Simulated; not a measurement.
# Which axis? Three views of K₂LiAlF₆

K₂LiAlF₆, trigonal, space group P3̄m1 (No. 164), with a = 5.584 Å and c = 13.679 Å. The picture shows the structure after relaxing cell and atoms with PBEsol.

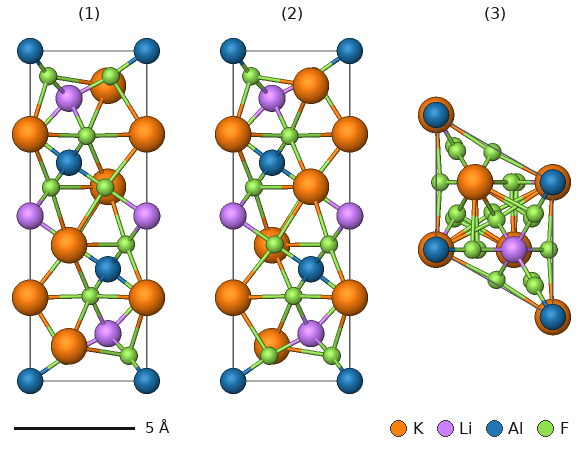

**Which panel looks down c?** Panel (3). Down c the outline of a hexagonal cell is a rhombus with angles of 60° and 120°, 5.58 Å on a side. The other two show rectangles of 4.84 by 13.68 Å, since a and b make an angle of 120° and so one of them is seen foreshortened.

Atoms that lie behind one another merge in such a view: the 46 balls drawn show at 30 places down a, 30 places down b and 24 places down c.

Whether K₂LiAlF₆ takes this structure at room conditions isn't tested here.

The run (cell relaxation, PBEsol, K2LiAlF6, 30 atoms, k-mesh 6×6×2, cutoff 420 eV) took 52 s on 4 threads of Intel Xeon Platinum 8488C (Sapphire Rapids), shared host.
